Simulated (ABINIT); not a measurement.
# Zero-point renormalisation of the gap of BN by perturbation theory, part 2 of 3

Aim: the zero-point and thermal shift of the gap of BN in non-adiabatic Allen–Heine–Cardona theory.

ABINIT 10.8.3; DFT LDA, scalar-relativistic, plane waves, PseudoDojo norm-conserving pseudopotentials.

So far. Step 3 (Phonons and first-order potentials): The ε∞ is isotropic, 4.56. Step 6 (The electron–phonon self-energy, k-mesh 8×8×8, fine …): On the mass shell the zero-point shift moves by +171 meV from the mesh before.

## Step 7: The electron–phonon self-energy, k-mesh 16×16×16, fine mesh 16×16×16

A denser mesh for the sum, with the potentials interpolated from the coarse one.

Contents of eph_q16.abi:

```
# electron-phonon self-energy
optdriver 7
eph_task 4
getddb_filepath "merged_DDB"
getdvdb_filepath "merged_DVDB"
getwfk_filepath "nscf16_14o_WFK"
getpot_filepath "gso_POT"
ddb_ngqpt 4 4 4
eph_ngqpt_fine 16 16 16
eph_stern 1
eph_intmeth 1
zcut 0.01 eV
tmesh 0.0 100.0 9
gw_qprange 0
symsigma 1
eph_frohl_ntheta 12
nfreqsp 241
freqspmax 2.4 eV
prtphdos 0
mixprec 1
boxcutmin 1.1
tolwfr 1.0d-14

# basis, mesh and filling
ecut 42.0
ngkpt 16 16 16
nshiftk 1
shiftk 0.0 0.0 0.0
istwfk *1
occopt 1
nband 14
nstep 100
diemac 9.0
prtebands 0
prtgsr 0

# cell and atoms
acell 3*1.0 Angstrom
rprim 
    -1.813001 0.0 1.813001
    0.0 1.813001 1.813001
    -1.813001 1.813001 0.0
ntypat 2
znucl 5 7
natom 2
typat 1 2
xred 
    0.0 0.0 0.0
    0.75 0.75 0.75
pp_dirpath "./pseudo"
pseudos "B.upf, N.upf"
```

Command:

```sh
> OMP_NUM_THREADS=1 mpirun -n 5 abinit eph_q16.abi > eph_q16.log
```

The log of the run:

```text
- input  file    -> eph_q16.abi
- output file    -> eph_q16.abo
- root for input  files -> eph_q16i
- root for output files -> eph_q16o

 Symmetries : space group F-4 3 m (#216); Bravais cF (face-center cubic)
================================================================================
 Values of the parameters that define the memory need of the present run
     intxc =       0    ionmov =       0      iscf =       7    lmnmax =       4
     lnmax =       4     mgfft =      16  mpssoang =       2    mqgrid =    3001
[...]
tolwfr      1.00000000E-14
            tmesh      0.00000000E+00  1.00000000E+02  9.00000000E+00
            typat      1  2
           xangst      0.0000000000E+00  0.0000000000E+00  0.0000000000E+00
[...]
xcart      0.0000000000E+00  0.0000000000E+00  0.0000000000E+00
                      -5.1391130340E+00  5.1391130340E+00  5.1391130340E+00
             xred      0.0000000000E+00  0.0000000000E+00  0.0000000000E+00
                       7.5000000000E-01  7.5000000000E-01  7.5000000000E-01
             zcut      3.67493222E-04 Hartree
            znucl        5.00000    7.00000

================================================================================
```

Run time: 26 s. Hardware: 5 MPI ranks of Intel Xeon at 2.80GHz (Skylake/Cascade Lake), shared host; peak memory 0.12 GiB; 2.1 min of CPU time.

Bands 1 to 4 are filled; E_QP and Z are left blank where the level sits near a pole and the linearised equation fails. Self energy, by row:

```csv
T (K),k1,k2,k3,band,E_KS (eV),E_QP (eV),E_QP - E_KS (eV),Re Sigma(E_KS) (eV),Im Sigma(E_KS) (eV),Z,Fan-Migdal (eV),Debye-Waller (eV)
0,0,0,0,2,7.888,8.05,0.162,0.198,-0.002,0.818,-2.226,2.424
0,0,0,0,3,7.888,8.05,0.162,0.198,-0.002,0.818,-2.226,2.424
0,0,0,0,4,7.888,8.05,0.162,0.198,-0.002,0.818,-2.226,2.424
0,0,0,0,5,16.59,-,-,-0.193,-0.222,-,-1.735,1.542
0,0,0,0,6,16.59,-,-,-0.193,-0.222,-,-1.735,1.542
0,0,0,0,7,16.59,-,-,-0.193,-0.222,-,-1.735,1.542
300,0,0,0,2,7.888,8.051,0.162,0.202,-0.002,0.802,-2.638,2.841
300,0,0,0,3,7.888,8.051,0.162,0.202,-0.002,0.802,-2.638,2.841
300,0,0,0,4,7.888,8.051,0.162,0.202,-0.002,0.802,-2.638,2.841
300,0,0,0,5,16.59,-,-,-0.211,-0.235,-,-1.985,1.774
300,0,0,0,6,16.59,-,-,-0.211,-0.235,-,-1.985,1.774
300,0,0,0,7,16.59,-,-,-0.211,-0.235,-,-1.985,1.774
600,0,0,0,2,7.888,8.044,0.156,0.227,-0.005,0.688,-3.834,4.061
600,0,0,0,3,7.888,8.044,0.156,0.227,-0.005,0.688,-3.834,4.061
600,0,0,0,4,7.888,8.044,0.156,0.227,-0.005,0.688,-3.834,4.061
600,0,0,0,5,16.59,-,-,-0.291,-0.312,-,-2.772,2.48
600,0,0,0,6,16.59,-,-,-0.291,-0.312,-,-2.772,2.48
600,0,0,0,7,16.59,-,-,-0.291,-0.312,-,-2.772,2.48
0,0.5,0.5,0,3,3.001,-,-,0.074,-0.215,-,-1.584,1.658
0,0.5,0.5,0,4,3.001,-,-,0.074,-0.215,-,-1.584,1.658
0,0.5,0.5,0,5,12.29,12.11,-0.188,-0.209,-0.001,0.902,-0.557,0.349
300,0.5,0.5,0,3,3.001,-,-,0.076,-0.224,-,-1.86,1.936
300,0.5,0.5,0,4,3.001,-,-,0.076,-0.224,-,-1.86,1.936
300,0.5,0.5,0,5,12.29,12.1,-0.193,-0.215,-0.001,0.896,-0.616,0.401
600,0.5,0.5,0,3,3.001,-,-,0.074,-0.263,-,-2.682,2.756
600,0.5,0.5,0,4,3.001,-,-,0.074,-0.263,-,-2.682,2.756
600,0.5,0.5,0,5,12.29,12.08,-0.216,-0.255,-0.002,0.846,-0.816,0.561
```

Non-adiabatic Allen-Heine-Cardona theory, fixed cell. Shift of the fundamental gap, on the mass shell against temperature:

```csv
temperature (K),"shift of the fundamental gap, on the mass shell (meV)"
0,-407
100,-407
200,-410
300,-417
400,-432
500,-454
600,-482
700,-513
800,-548
```

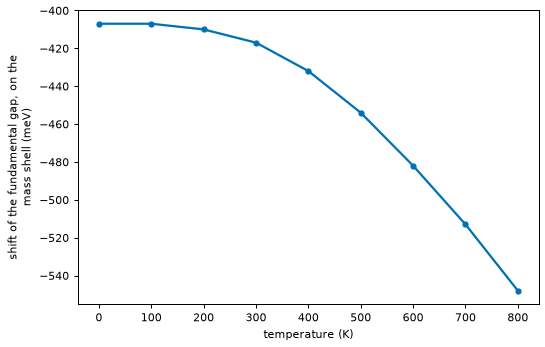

Shift of the fundamental gap, on the mass shell against temperature.

On the mass shell the zero-point shift moves by +39 meV from the mesh before.

## Step 8: Self-energy, k-mesh 24×24×24, fine mesh 24×24×24

A denser mesh for the sum, with the potentials interpolated from the coarse one.

eph_q24.abi, as its differences from eph_q16.abi of step 7:

```diff
@@ -5,6 +5,6 @@
 getdvdb_filepath "merged_DVDB"
-getwfk_filepath "nscf16_14o_WFK"
+getwfk_filepath "nscf24_14o_WFK"
 getpot_filepath "gso_POT"
 ddb_ngqpt 4 4 4
-eph_ngqpt_fine 16 16 16
+eph_ngqpt_fine 24 24 24
 eph_stern 1
@@ -25,3 +25,3 @@
 ecut 42.0
-ngkpt 16 16 16
+ngkpt 24 24 24
 nshiftk 1
```

Command:

```sh
> OMP_NUM_THREADS=1 mpirun -n 5 abinit eph_q24.abi > eph_q24.log
```

The log of the run:

```text
- input  file    -> eph_q24.abi
- output file    -> eph_q24.abo
- root for input  files -> eph_q24i
- root for output files -> eph_q24o

 Symmetries : space group F-4 3 m (#216); Bravais cF (face-center cubic)
================================================================================
 Values of the parameters that define the memory need of the present run
     intxc =       0    ionmov =       0      iscf =       7    lmnmax =       4
     lnmax =       4     mgfft =      16  mpssoang =       2    mqgrid =    3001
[...]
tolwfr      1.00000000E-14
            tmesh      0.00000000E+00  1.00000000E+02  9.00000000E+00
            typat      1  2
           xangst      0.0000000000E+00  0.0000000000E+00  0.0000000000E+00
[...]
xcart      0.0000000000E+00  0.0000000000E+00  0.0000000000E+00
                      -5.1391130340E+00  5.1391130340E+00  5.1391130340E+00
             xred      0.0000000000E+00  0.0000000000E+00  0.0000000000E+00
                       7.5000000000E-01  7.5000000000E-01  7.5000000000E-01
             zcut      3.67493222E-04 Hartree
            znucl        5.00000    7.00000

================================================================================
```

The job ended after 73 s (5 MPI ranks; peak memory 0.19 GiB).

Bands 1 to 4 are filled; E_QP and Z are left blank where the level sits near a pole and the linearised equation fails. Self energy, by row:

```csv
T (K),k1,k2,k3,band,E_KS (eV),E_QP (eV),E_QP - E_KS (eV),Re Sigma(E_KS) (eV),Im Sigma(E_KS) (eV),Z,Fan-Migdal (eV),Debye-Waller (eV)
0,0,0,0,2,7.888,8.043,0.155,0.197,-0.003,0.787,-2.231,2.428
0,0,0,0,3,7.888,8.043,0.155,0.197,-0.003,0.787,-2.231,2.428
0,0,0,0,4,7.888,8.043,0.155,0.197,-0.003,0.787,-2.231,2.428
0,0,0,0,5,16.59,-,-,-0.323,-0.275,-,-1.867,1.544
0,0,0,0,6,16.59,-,-,-0.323,-0.275,-,-1.867,1.544
0,0,0,0,7,16.59,-,-,-0.323,-0.275,-,-1.867,1.544
300,0,0,0,2,7.888,8.046,0.158,0.202,-0.004,0.783,-2.667,2.869
300,0,0,0,3,7.888,8.046,0.158,0.202,-0.004,0.783,-2.667,2.869
300,0,0,0,4,7.888,8.046,0.158,0.202,-0.004,0.783,-2.667,2.869
300,0,0,0,5,16.59,-,-,-0.33,-0.292,-,-2.12,1.789
300,0,0,0,6,16.59,-,-,-0.33,-0.292,-,-2.12,1.789
300,0,0,0,7,16.59,-,-,-0.33,-0.292,-,-2.12,1.789
600,0,0,0,2,7.888,8.088,0.2,0.233,-0.016,0.859,-3.883,4.116
600,0,0,0,3,7.888,8.088,0.2,0.233,-0.016,0.859,-3.883,4.116
600,0,0,0,4,7.888,8.088,0.2,0.233,-0.016,0.859,-3.883,4.116
600,0,0,0,5,16.59,-,-,-0.381,-0.366,-,-2.891,2.511
600,0,0,0,6,16.59,-,-,-0.381,-0.366,-,-2.891,2.511
600,0,0,0,7,16.59,-,-,-0.381,-0.366,-,-2.891,2.511
0,0.5,0.5,0,3,3.001,-,-,0.113,-0.216,-,-1.547,1.66
0,0.5,0.5,0,4,3.001,-,-,0.113,-0.216,-,-1.547,1.66
0,0.5,0.5,0,5,12.29,12.11,-0.18,-0.205,-0.001,0.877,-0.555,0.349
300,0.5,0.5,0,3,3.001,-,-,0.115,-0.226,-,-1.839,1.954
300,0.5,0.5,0,4,3.001,-,-,0.115,-0.226,-,-1.839,1.954
300,0.5,0.5,0,5,12.29,12.11,-0.189,-0.212,-0.002,0.894,-0.616,0.405
600,0.5,0.5,0,3,3.001,-,-,0.113,-0.269,-,-2.68,2.793
600,0.5,0.5,0,4,3.001,-,-,0.113,-0.269,-,-2.68,2.793
600,0.5,0.5,0,5,12.29,-,-,-0.244,-0.016,-,-0.812,0.568
```

Non-adiabatic Allen-Heine-Cardona theory, fixed cell. The shift of the fundamental gap, on the mass shell by temperature:

```csv
temperature (K),"shift of the fundamental gap, on the mass shell (meV)"
0,-402
100,-403
200,-405
300,-414
400,-429
500,-450
600,-477
700,-508
800,-541
```

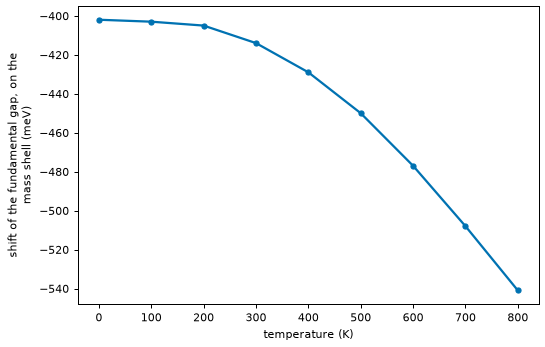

Shift of the fundamental gap, on the mass shell against temperature.

On the mass shell the zero-point shift moves by +5 meV from the mesh before.

## Step 9: The electron–phonon self-energy, k-mesh 32×32×32, fine mesh 32×32×32

A denser mesh for the sum, with the potentials interpolated from the coarse one.

eph_q32.abi, as its differences from eph_q24.abi of step 8:

```diff
@@ -5,6 +5,6 @@
 getdvdb_filepath "merged_DVDB"
-getwfk_filepath "nscf24_14o_WFK"
+getwfk_filepath "nscf32_14o_WFK"
 getpot_filepath "gso_POT"
 ddb_ngqpt 4 4 4
-eph_ngqpt_fine 24 24 24
+eph_ngqpt_fine 32 32 32
 eph_stern 1
@@ -25,3 +25,3 @@
 ecut 42.0
-ngkpt 24 24 24
+ngkpt 32 32 32
 nshiftk 1
```

Command:

```sh
> OMP_NUM_THREADS=1 mpirun -n 5 abinit eph_q32.abi > eph_q32.log
```

The log of the run:

```text
- input  file    -> eph_q32.abi
- output file    -> eph_q32.abo
- root for input  files -> eph_q32i
- root for output files -> eph_q32o

 Symmetries : space group F-4 3 m (#216); Bravais cF (face-center cubic)
================================================================================
 Values of the parameters that define the memory need of the present run
     intxc =       0    ionmov =       0      iscf =       7    lmnmax =       4
     lnmax =       4     mgfft =      16  mpssoang =       2    mqgrid =    3001
[...]
tolwfr      1.00000000E-14
            tmesh      0.00000000E+00  1.00000000E+02  9.00000000E+00
            typat      1  2
           xangst      0.0000000000E+00  0.0000000000E+00  0.0000000000E+00
[...]
xcart      0.0000000000E+00  0.0000000000E+00  0.0000000000E+00
                      -5.1391130340E+00  5.1391130340E+00  5.1391130340E+00
             xred      0.0000000000E+00  0.0000000000E+00  0.0000000000E+00
                       7.5000000000E-01  7.5000000000E-01  7.5000000000E-01
             zcut      3.67493222E-04 Hartree
            znucl        5.00000    7.00000

================================================================================
```

Wall time 2 min (5 MPI ranks); peak memory 0.3 GiB.

Bands 1 to 4 are filled; E_QP and Z are left blank where the level sits near a pole and the linearised equation fails. Self energy, by row:

```csv
T (K),k1,k2,k3,band,E_KS (eV),E_QP (eV),E_QP - E_KS (eV),Re Sigma(E_KS) (eV),Im Sigma(E_KS) (eV),Z,Fan-Migdal (eV),Debye-Waller (eV)
0,0,0,0,2,7.888,8.039,0.151,0.197,-0.003,0.768,-2.232,2.429
0,0,0,0,3,7.888,8.039,0.151,0.197,-0.003,0.768,-2.232,2.429
0,0,0,0,4,7.888,8.039,0.151,0.197,-0.003,0.768,-2.232,2.429
0,0,0,0,5,16.59,-,-,-0.327,-0.204,-,-1.872,1.545
0,0,0,0,6,16.59,-,-,-0.327,-0.204,-,-1.872,1.545
0,0,0,0,7,16.59,-,-,-0.327,-0.204,-,-1.872,1.545
300,0,0,0,2,7.888,8.04,0.152,0.202,-0.004,0.754,-2.681,2.882
300,0,0,0,3,7.888,8.04,0.152,0.202,-0.004,0.754,-2.681,2.882
300,0,0,0,4,7.888,8.04,0.152,0.202,-0.004,0.754,-2.681,2.882
300,0,0,0,5,16.59,-,-,-0.337,-0.215,-,-2.134,1.797
300,0,0,0,6,16.59,-,-,-0.337,-0.215,-,-2.134,1.797
300,0,0,0,7,16.59,-,-,-0.337,-0.215,-,-2.134,1.797
600,0,0,0,2,7.888,8.049,0.161,0.233,-0.011,0.691,-3.91,4.144
600,0,0,0,3,7.888,8.049,0.161,0.233,-0.011,0.691,-3.91,4.144
600,0,0,0,4,7.888,8.049,0.161,0.233,-0.011,0.691,-3.91,4.144
600,0,0,0,5,16.59,-,-,-0.395,-0.275,-,-2.921,2.526
600,0,0,0,6,16.59,-,-,-0.395,-0.275,-,-2.921,2.526
600,0,0,0,7,16.59,-,-,-0.395,-0.275,-,-2.921,2.526
0,0.5,0.5,0,3,3.001,-,-,0.027,-0.172,-,-1.634,1.661
0,0.5,0.5,0,4,3.001,-,-,0.027,-0.172,-,-1.634,1.661
0,0.5,0.5,0,5,12.29,12.12,-0.175,-0.205,-0.002,0.856,-0.554,0.349
300,0.5,0.5,0,3,3.001,-,-,0.028,-0.181,-,-1.936,1.964
300,0.5,0.5,0,4,3.001,-,-,0.028,-0.181,-,-1.936,1.964
300,0.5,0.5,0,5,12.29,12.12,-0.179,-0.211,-0.002,0.847,-0.618,0.406
600,0.5,0.5,0,3,3.001,-,-,0.025,-0.222,-,-2.786,2.812
600,0.5,0.5,0,4,3.001,-,-,0.025,-0.222,-,-2.786,2.812
600,0.5,0.5,0,5,12.29,12.1,-0.198,-0.249,-0.007,0.793,-0.82,0.571
```

Non-adiabatic Allen-Heine-Cardona theory, fixed cell. The shift of the fundamental gap, on the mass shell by temperature:

```csv
temperature (K),"shift of the fundamental gap, on the mass shell (meV)"
0,-402
100,-402
200,-405
300,-413
400,-429
500,-453
600,-482
700,-516
800,-554
```

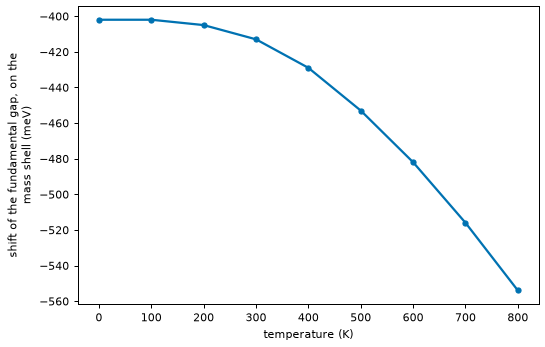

Shift of the fundamental gap, on the mass shell, plotted against temperature.

On the mass shell the zero-point shift moves by +0 meV from the mesh before.

## Step 10: Self-energy on 32×32×32, no Fröhlich term, k-mesh 32×32×32, fine mesh 32×32×32

eph_q32-nofrohl.abi, as its differences from eph_q32.abi of step 9:

```diff
@@ -15,3 +15,3 @@
 symsigma 1
-eph_frohl_ntheta 12
+eph_frohl_ntheta 0
 nfreqsp 241
```

Command:

```sh
> OMP_NUM_THREADS=1 mpirun -n 5 abinit eph_q32-nofrohl.abi > eph_q32-nofrohl.log
```

The log of the run:

```text
- input  file    -> eph_q32-nofrohl.abi
- output file    -> eph_q32-nofrohl.abo
- root for input  files -> eph_q32-nofrohli
- root for output files -> eph_q32-nofrohlo

 Symmetries : space group F-4 3 m (#216); Bravais cF (face-center cubic)
================================================================================
 Values of the parameters that define the memory need of the present run
     intxc =       0    ionmov =       0      iscf =       7    lmnmax =       4
     lnmax =       4     mgfft =      16  mpssoang =       2    mqgrid =    3001
[...]
tolwfr      1.00000000E-14
            tmesh      0.00000000E+00  1.00000000E+02  9.00000000E+00
            typat      1  2
           xangst      0.0000000000E+00  0.0000000000E+00  0.0000000000E+00
[...]
xcart      0.0000000000E+00  0.0000000000E+00  0.0000000000E+00
                      -5.1391130340E+00  5.1391130340E+00  5.1391130340E+00
             xred      0.0000000000E+00  0.0000000000E+00  0.0000000000E+00
                       7.5000000000E-01  7.5000000000E-01  7.5000000000E-01
             zcut      3.67493222E-04 Hartree
            znucl        5.00000    7.00000

================================================================================
```

Wall time 1.7 min (5 MPI ranks); peak memory 0.3 GiB.

This step gave:

```yaml
zero_point_shift_linearised: -297 meV
zero_point_shift_on_the_mass_shell: -366 meV
valence_shift: 179 meV, on the mass shell, 0 K
conduction_shift: -187 meV, on the mass shell, 0 K
gap_shift_at_300_k: -377 meV
```

Bands 1 to 4 are filled; E_QP and Z are left blank where the level sits near a pole and the linearised equation fails. Self energy, by row:

```csv
T (K),k1,k2,k3,band,E_KS (eV),E_QP (eV),E_QP - E_KS (eV),Re Sigma(E_KS) (eV),Im Sigma(E_KS) (eV),Z,Fan-Migdal (eV),Debye-Waller (eV)
0,0,0,0,2,7.888,8.025,0.137,0.179,-0.003,0.768,-2.25,2.429
0,0,0,0,3,7.888,8.025,0.137,0.179,-0.003,0.768,-2.25,2.429
0,0,0,0,4,7.888,8.025,0.137,0.179,-0.003,0.768,-2.25,2.429
0,0,0,0,5,16.59,-,-,-0.309,-0.204,-,-1.854,1.545
0,0,0,0,6,16.59,-,-,-0.309,-0.204,-,-1.854,1.545
0,0,0,0,7,16.59,-,-,-0.309,-0.204,-,-1.854,1.545
300,0,0,0,2,7.888,8.027,0.139,0.184,-0.004,0.754,-2.699,2.882
300,0,0,0,3,7.888,8.027,0.139,0.184,-0.004,0.754,-2.699,2.882
300,0,0,0,4,7.888,8.027,0.139,0.184,-0.004,0.754,-2.699,2.882
300,0,0,0,5,16.59,-,-,-0.319,-0.215,-,-2.116,1.797
300,0,0,0,6,16.59,-,-,-0.319,-0.215,-,-2.116,1.797
300,0,0,0,7,16.59,-,-,-0.319,-0.215,-,-2.116,1.797
600,0,0,0,2,7.888,8.037,0.149,0.215,-0.011,0.691,-3.928,4.144
600,0,0,0,3,7.888,8.037,0.149,0.215,-0.011,0.691,-3.928,4.144
600,0,0,0,4,7.888,8.037,0.149,0.215,-0.011,0.691,-3.928,4.144
600,0,0,0,5,16.59,-,-,-0.377,-0.275,-,-2.903,2.526
600,0,0,0,6,16.59,-,-,-0.377,-0.275,-,-2.903,2.526
600,0,0,0,7,16.59,-,-,-0.377,-0.275,-,-2.903,2.526
0,0.5,0.5,0,3,3.001,-,-,0.008,-0.172,-,-1.652,1.661
0,0.5,0.5,0,4,3.001,-,-,0.008,-0.172,-,-1.652,1.661
0,0.5,0.5,0,5,12.29,12.13,-0.16,-0.187,-0.002,0.856,-0.536,0.349
300,0.5,0.5,0,3,3.001,-,-,0.01,-0.181,-,-1.954,1.964
300,0.5,0.5,0,4,3.001,-,-,0.01,-0.181,-,-1.954,1.964
300,0.5,0.5,0,5,12.29,12.13,-0.164,-0.193,-0.002,0.847,-0.6,0.406
600,0.5,0.5,0,3,3.001,-,-,0.007,-0.222,-,-2.805,2.812
600,0.5,0.5,0,4,3.001,-,-,0.007,-0.222,-,-2.805,2.812
600,0.5,0.5,0,5,12.29,12.11,-0.183,-0.231,-0.007,0.793,-0.802,0.571
```

Non-adiabatic Allen-Heine-Cardona theory, fixed cell. Table of shift of the fundamental gap, on the mass shell by temperature:

```csv
temperature (K),"shift of the fundamental gap, on the mass shell (meV)"
0,-366
100,-366
200,-369
300,-377
400,-393
500,-417
600,-446
700,-480
800,-517
```

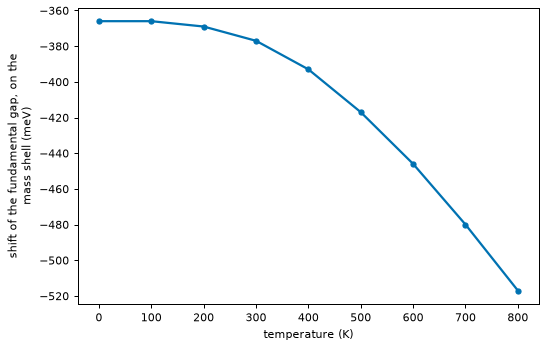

Shift of the fundamental gap, on the mass shell against temperature.

This run: without the analytic Froehlich term at the zone centre.

The two runs compared:

```csv
quantity,this run,reference run on the same mesh,difference
zero-point shift on the mass shell (meV),-366,-402,36
"valence shift (meV, on the mass shell, 0 K)",179,197,-18
"conduction shift (meV, on the mass shell, 0 K)",-187,-205,18
gap shift at 300 K (meV),-377,-413,36
```

The two runs differ clearly in the valence shift: 179 meV, on the mass shell, 0 K against 197 meV, on the mass shell, 0 K.

(Part 2 of 3 ends here.)

[Launcher and loader lines and one remark on files are left out of these logs.]

[Logs are printed without paths, hosts, clocks, repeated set-up lines and the standing remarks that a program may print on its own settings, such as how far it seeks lower states.]

[Hosts, paths, dates, database ids (printed as entryN), source tags and the programs' standing remarks are cut or masked in the printed files.]
